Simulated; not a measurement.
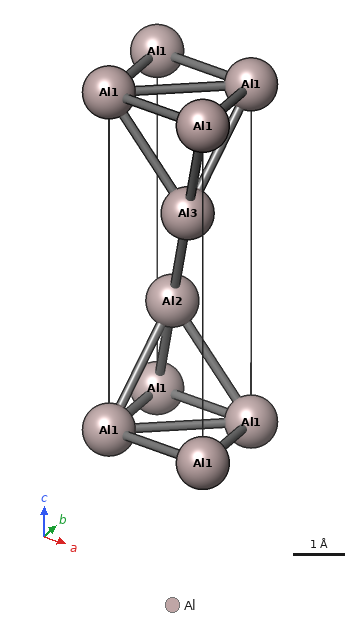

Figure 1. The structure (ball-and-stick view of the cell of the calculation, seen at an oblique angle; atoms are numbered from 1 in the order of the input). An atom can appear more than once, as a periodic image. Near neighbours in the periodic cell (some may lie outside the picture): Al has 12 Al at 2.84 Å.

Run report: Al, single-point calculation

System: Al (3 atoms in the cell).
Method: DFT PBEsol, scalar-relativistic, plane waves, PAW, no spin polarisation.

The structure derives from an entry of the Crystallography Open Database. It belongs to a series of runs on one base structure; here: bulk in the cell of the (1 1 1) plane. Figures and captions count atoms from 1; the log counts them from 0 in places.

Output
```
Engine: dft, aarch64-unknown-linux-gnu
Pseudopotentials: kind: paw
Pseudopotential: Al, paw, valence charge 3, recommended cutoff 420 eV (normal), Al.paw
Functional definition: PBEsol
  exchange = pbesol_x
  correlation = pbesol_c
Crystal: 3 atoms, lattice volume = 48.563 Å³
Basis set: ecut = 420 eV, 947 PW (Γ), exchange–correlation on 40×40×96 points (8 copies of the dense FFT grid, shifted against one another)
Bands: 9, of which v1, the nominal top of the filled ones, is band 5 counted from 1 (4 counted from 0)
Symmetry: 36 space group operations
Space group: Fm-3m (ITA 225), of the structure as read, at distance tolerance 3.6e-5 Å
k-points: 100 of 864
Non-local potential: Al, projectors of the file, l = 0: 2, l = 1: 2, l = 2: 1
PAW form: soft (Blöchl's): semilocal exchange-correlation on the pseudo side does not see the compensation charge
PAW frozen core: Al, regenerated for the run's functional, and the local potential with it (the file was generated under x = pbe(κ = 0.804, μ = 0.2195149727645171), c = pbe(β = 0.06672455060314922))
PAW one-centre angular grid: Al, 110 points (default); XC on 64 Gauss nodes
Initial density: superposition of atomic densities (neutral atoms: chi_scale 0, normalization atom), corrected by the library's trained network
Initial wavefunctions: pseudopotential atomic-orbital guess
Functional: x = pbesol(κ = 0.804, μ = 0.12345679012345678), c = pbesol(β = 0.046)
SCF iter   1: F=—  HF=-1573.664586 eV  |F-HF|=—  |Δ(HF+E_count)|=         —  Δρ=7.30e-4  dr2=1.20e-4  ethr=1.77e-3  ⟨swp⟩=5.7  Hψ=7115  notcnv=0
preconditioner: auto → none  [metal: Δε(μ)=0.034 eV  Ē_g=8.263 eV  σ=0.100 eV  W_gap=0.19  n_scr=4 (ndim 8)  ℏωp=16.0 eV  f_vac=0.000  D(μ)=0.93/eV (n_scr^D=4)  sad-step TF]
SCF iter   2: F=—  HF=-1573.664610 eV  |F-HF|=—  |Δ(HF+E_count)|=   2.39e-5  Δρ=4.25e-4  dr2=4.64e-5  ethr=1.33e-6  ⟨swp⟩=1.8  Hψ=1885  notcnv=0
SCF iter   3: F=—  HF=-1573.664598 eV  |F-HF|=—  |Δ(HF+E_count)|=   1.21e-5  Δρ=2.99e-5  dr2=3.53e-7  ethr=5.16e-7  ⟨swp⟩=1.0  Hψ=842  notcnv=0
iter 4 did not close the SCF: its close was put off for the readings that it lacked (scf_convergence_deferred on its scf_iter line)
SCF iter   4: F=-1573.664598 eV  HF=-1573.664598 eV  |F-HF|=2.45e-9  |Δ(HF+E_count)|=   1.76e-7  Δρ=5.24e-6  dr2=8.20e-9  ethr=3.92e-9  ⟨swp⟩=2.0  Hψ=1232  notcnv=0
iter 5 did not close the SCF: its close was put off for the readings that it lacked (scf_convergence_deferred on its scf_iter line)
SCF iter   5: F=-1573.664598 eV  HF=-1573.664598 eV  |F-HF|=3.18e-12  |Δ(HF+E_count)|=   1.71e-9  Δρ=3.33e-7  dr2=3.96e-11  ethr=9.11e-11  ⟨swp⟩=2.2  Hψ=1298  notcnv=0
SCF iter   6: F=-1573.664598 eV  HF=-1573.664598 eV  |F-HF|=0.00e0  |Δ(HF+E_count)|=  2.05e-12  Δρ=2.39e-8  dr2=2.79e-13  ethr=1.00e-12  ⟨swp⟩=2.3  Hψ=3217  notcnv=0
SCF 1 converged in 6 iterations: F = -1573.664598 eV  dr2 = 2.79e-13
  greatest PAW one-centre occupation: 0.450 electrons in one spin orbital (limit 2), on the Al atom at site 2 (counted from 0), in its partial waves of l = 0
SCF converged after 6 iterations
Free energy (F): -1573.664598 eV
Harris-Foulkes:  -1573.664598 eV  (|F-HF|=0.00e0)
Internal energy: -1573.659936 eV  (E = F + TS)
E sigma→0 (E₀):  -1573.662267 eV
Entropy (-TS):   -0.004662 eV (-1.554 meV/atom)
Fermi energy:    8.061601 eV
--- Per-component energies (eV) ---
  E_band       = 32.486960
  E_kinetic    = 69.321979
  E_local      = 30.158836  (includes V_loc(G=0)·N_el)
  E_nonlocal   = 31.220455
  E_hartree    = 0.320912
  E_xc         = -118.569988
  E_vxc        = -87.935938  (∫ρ·V_xc dr)
  E_paw        = -1364.215662  (= ΣΔE_a)
  E_vpaw       = -10.920188  (= ΣTr[D̂ρ^β])
  E_aug_tail   = -0.000008  (compensation charges beyond the density's cutoff)
  E_ewald      = -221.953877
  E_core_change = 0.057417  (= ΣΔE_core)
  E_smearing   = -0.004662  (= −TS)
  E_closure    = 0.000000  (closes the sum)
  Σ components = -1573.664598   (vs F -1573.664598, Δ=0.00e0)
--- Forces (eV/Å), atoms counted from 1 ---
  atom   1  Al    -0.00000000     0.00000000     0.00000000
  atom   2  Al    -0.00000000     0.00000000     0.00000000
  atom   3  Al     0.00000000    -0.00000000     0.00000000
  max |Σ_I F_I| component: 3.81e-27 eV/Å
--- Stress (GPa, compression-positive) ---
        0.206167      -0.000000       0.000000
       -0.000000       0.206167       0.000000
        0.000000       0.000000      -0.334362
  P = ⅓ Tr σ = 0.0260 GPa (0.260 kbar)
--- Band table (eV; the first three rows and the last of 100) ---
  k-point 0: bands = ["-3.1702", "-0.1462", "-0.1462", "8.5822", "8.5822", "18.9407", "18.9407", "18.9407", "18.9407"]
  k-point 1: bands = ["-3.0853", "-1.0632", "0.9298", "6.7665", "10.5299", "18.9971", "18.9971", "19.0219", "19.0219"]
  k-point 2: bands = ["-2.8309", "-1.8180", "2.1601", "5.0915", "12.5996", "17.0207", "19.1886", "19.1886", "19.2413"]
  k-point 99: bands = ["5.2936", "5.2936", "5.2936", "5.6103", "5.6103", "5.6103", "11.0762", "11.0762", "11.0762"]
```

This output came from the following input.

Input file
```yaml
crystal:
  lattice:
    - [2.8394492409, 0.0, 0.0]
    - [-1.4197246205, 2.4590351754, 0.0]
    - [0.0, 0.0, 6.9552017908]
  atoms:
    - { symbol: Al, position: [0.0, 0.0, 0.0] }
    - { symbol: Al, position: [0.3333333333, 0.6666666667, 0.3333333333] }
    - { symbol: Al, position: [0.6666666667, 0.3333333333, 0.6666666667] }
basis:
  ecutwfc: 420
kpoints:
  mp_grid: { grid: [12, 12, 6] }
hamiltonian:
  xc: pbesol
scf:
  occupations: { method: gaussian, width: 0.1 }
output:
  forces: true
  stress: true
  eigenvalues: true
```

Launch command:
```bash
dft run input.yaml --threads 4 --pin off --max-ram 11264MiB --backend cpu --events-out ev --progress --plain --runs-dir out
```

Key numbers

| quantity | value |
| --- | --- |
| outcome | converged |
| space group (tolerance 0.01 Å) | Fm-3m (225) |
| electrons treated | 9 |
| free energy | −1573.6646 eV |
| Fermi energy | 8.062 eV |
| gap on the k-point mesh | none (metallic) |
| pressure | 0.03 GPa |
| largest force (length of the vector) | under 0.001 eV/Å |
| hardware | 4 threads of Arm Neoverse V2, 24 GiB of memory available, shared host |
| wall time | 0.74 s (CPU time 2.4 s) |
| peak memory | 0.33 GiB |
